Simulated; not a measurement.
# Single-point calculation of Si$_{2}$SbH$_{6}$Cl

Si$_{2}$SbH$_{6}$Cl, computed with RKS B2GP-PLYP/def2-SVPD.

Some settings of this run were made unusual or wrong on purpose. The geometry comes from this level: PBE0-D4/def2-TZVP.

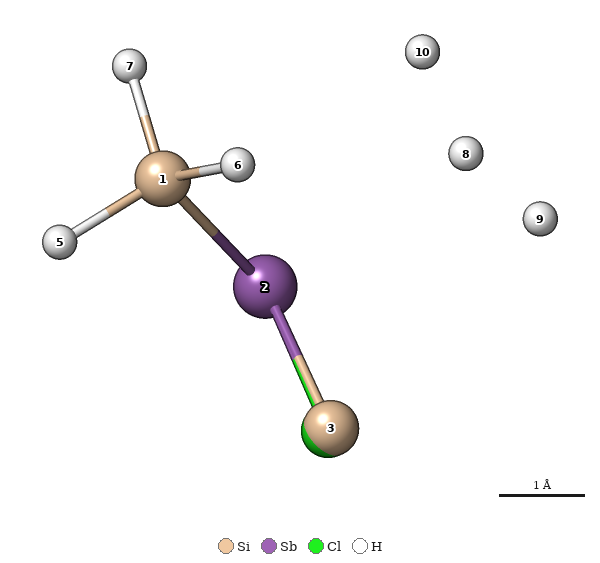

The structure (ball-and-stick view, seen at a tilt; atoms are numbered from 1 in the order of the input). Sticks mark near contacts. Bond lengths as drawn: Cl–Sb 2.38 Å, Cl–Si 0.05 Å, H–Si 1.48 to 1.49 Å and Sb–Si 2.38 to 2.58 Å.

### Outcome

- outcome: converged
- total energy: 15546.3231 eV
- mean-field energy: 15551.9773 eV
- hardware: 4 threads of Arm Neoverse V1, 23 GiB of memory available, shared host
- wall time: 14 s (CPU time 50 s)
- peak memory: 0.52 GiB

The input was spoiled on purpose: two atoms are placed far too close. The program still converged, but the numbers can't be taken as results for the intended system.

### Input file
```yaml
crystal:
  periodic: [false, false, false]
  atoms:
    - {symbol: Si, position_ang: [-1.235313, 1.220562, -0.587844]}
    - {symbol: Sb, position_ang: [0.494221, -0.443862, -1.531222]}
    - {symbol: Si, position_ang: [-0.981596, -2.295765, -1.250151]}
    - {symbol: Cl, position_ang: [-0.981596, -2.295765, -1.300151]}
    - {symbol: H, position_ang: [-2.301991, 1.434604, -1.598602]}
    - {symbol: H, position_ang: [-1.825505, 0.703917, 0.672354]}
    - {symbol: H, position_ang: [-0.540636, 2.511627, -0.329142]}
    - {symbol: H, position_ang: [0.379562, -0.906740, 1.834472]}
    - {symbol: H, position_ang: [2.336936, -1.960776, 0.846621]}
    - {symbol: H, position_ang: [2.289441, 0.442028, 1.160139]}
basis:
  gaussian: {orbitals: def2-SVPD}
hamiltonian: {xc: {name: B2GP-PLYP}}
scf: {lower_state_search: off}
```

Launch command:
```bash
dft run in.yaml --threads 4 --pin off --events-out ev --progress --plain --max-ram 10444MiB
```

### The program's output
```
Functional definition: B2GP-PLYP
  name "B2GP-PLYP"
  cite "Karton, Tarnopolsky, Lamère, Schatz & Martin, J. Phys. Chem. A 112, 12868 (2008) doi:10.1021/jp801805p"
  cite "Becke, Phys. Rev. A 38, 3098 (1988) doi:10.1103/PhysRevA.38.3098"
  cite "Lee, Yang & Parr, Phys. Rev. B 37, 785 (1988) doi:10.1103/PhysRevB.37.785"
  parameter a = 0.65
  parameter c = 0.36
  exchange = (1 - a)*b88_x + a*exact_x
  correlation = (1 - c)*lyp_c + c*(mp2_os + mp2_ss)
these checks for a lower state are left out or cut short: stability, starts, cluster_reference, orbital_swaps, neighbouring_geometries, increment
1593 factors; integrals over basis functions are off by at most 9.7e-4 eV
mean field evaluation 1: about 15616.1788 eV, gradient 3.3e2 eV
mean field evaluation 2: about 15612.6582 eV, gradient 3.3e2 eV
mean field evaluation 4: about 15815.4461 eV, gradient 2.5e2 eV
mean field evaluation 8: about 15554.1489 eV, gradient 9.3e0 eV
mean field evaluation 16: about 15551.9816 eV, gradient 5.5e-4 eV
a density is far from that of the atoms, so the factors are made again for it
1661 factors; integrals over basis functions are off by at most 9.6e-4 eV
mean field evaluation 32: about 15616.1788 eV, gradient 3.3e2 eV
mean field 15551.97739899 eV, 571.5246279040 hartree, gradient 2.2e-6 eV, S^2 0.000000; 1 other end points of the search recorded, 0 dependent functions left out
19 core orbitals not correlated: weight in the atoms' cores, before any rotation towards them, 0.416 or more for the frozen orbitals, at most 0.145 for the correlated occupied ones
reference 15551.97725563 eV, 571.5246226357 hartree; 18, 18 occupied and 118, 118 virtual orbitals, 1661 factors
second order -15.70594846 eV of doubles, -0.00000000 eV of singles
Total energy: 15546.32311419 eV, 571.3168367700 hartree
Checks for a lower state left out: stability, starts, cluster_reference, orbital_swaps, neighbouring_geometries, increment
```
